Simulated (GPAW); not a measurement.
VS2 (P-3m1), S K edge of atom 3, with 3 V at 2.36 Å (pyramidal, site symmetry 3m). Method: GPAW, LDA, excited-electron core hole (neutral cell), 12-atom cell with 6.5 Å between holes, 4×4×4 k points, dipole transitions, Gaussian full width 0.9 eV up to 4 eV, rising linearly to 3.5 eV at 25 eV.

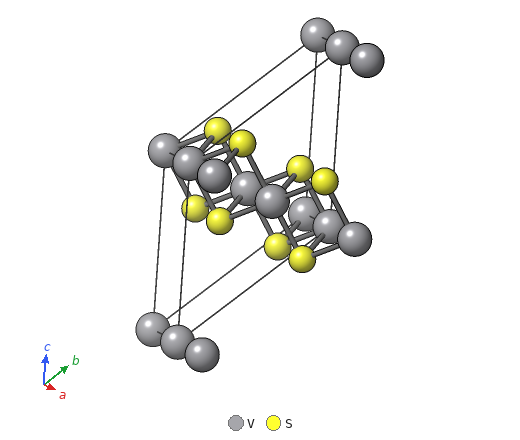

The structure (vanadium grey, sulfur yellow). Bonds to atoms that aren't drawn are left out. 2×1×1 cells are drawn. Some periodic images of atoms are drawn too.

```xyz
6
Lattice="1.6348 2.8316 0.0000 -1.6348 2.8316 5.9331 3.2697 0.0000 5.9331" Properties=species:S:1:pos:R:3 pbc="T T T"
V     0.0000    0.0000    0.0000
V     1.6348    2.8316    5.9331
S     3.2697    1.8877    7.3533
S     1.6348    4.7194    7.3533
S     1.6348    0.9439    4.5128
S     0.0000    3.7755    4.5128
```

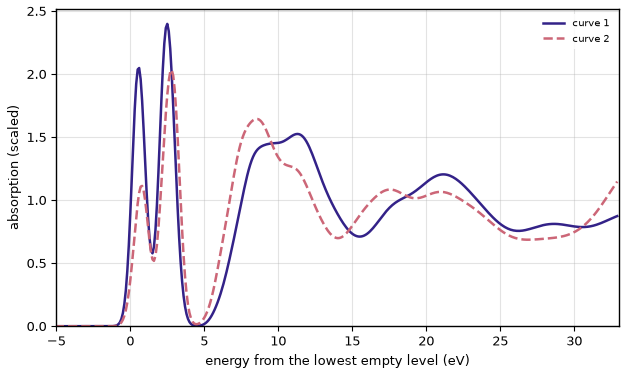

Energy from the lowest empty level; a common scale on which the isotropic spectrum has a mean of 1 over the first 20 eV.

Question: The curves are for the electric vector along different Cartesian axes of the cell as given, averaged over the symmetry-equivalent atoms. Which is which?

Curve 1: along x (⊥ c) (the other in-plane axis gives the same curve within 3 %), main maxima 0.6 eV (2.05), 2.5 eV (2.40) and 11.3 eV (1.53). Curve 2: along z (c), main maxima 0.8 eV (1.11), 2.8 eV (2.03) and 8.5 eV (1.64). A K edge sees empty p states; the first features are S p mixed into the empty d states of the V neighbours, and the broad ones above probably into the cations' higher empty bands. Each direction probes the empty orbitals that point along it. The hole lies in one spin channel, while the script sums the empty states of both and takes the lower zero; where the two channels are split, this blurs and shifts the curve. The unit cell's mesh shows no gap over 0.35 eV. That is right for a metallic compound; for a small-gap or correlated insulator it would be the fault of the functional or of the assumed magnetic order, and the hole would be screened too well.

Measured cost of the runs behind these results (GPAW, LDA, spin-polarised, VS2, cutoff 430 eV), all on 4 MPI ranks of Intel Xeon Platinum 8175M at 2.50GHz (Skylake/Cascade Lake), shared host:

| run | atoms | k-mesh | spectrum's k-mesh | empty bands | core hole | wall time |
| --- | --- | --- | --- | --- | --- | --- |
| SCF | 6 | 4×4×4 | – | – | – | 70 s |
| core-level spectrum | 12 | 3×3×3 | 4×4×4 | 153 | XCH | 9.7 min |

[Banner, clock and machine lines of the logs are left out without a mark of their own.]

[Logs are printed without paths, hosts, clocks, repeated set-up lines and the standing remarks that a program may print on its own settings, such as how far it seeks lower states.]

[Hosts, paths, dates, database ids (printed as entryN), source tags and the programs' standing remarks are cut or masked in the printed files.]

[Lists of maxima count a maximum above −3 eV only where it reaches 4 % of the highest in the window and stands out from its surroundings by 2 % of it (1.5 % where it reaches 55 %); shoulders and weaker maxima are passed over, and of the rest the first, up to two pre-edge ones and the few strongest are named.]
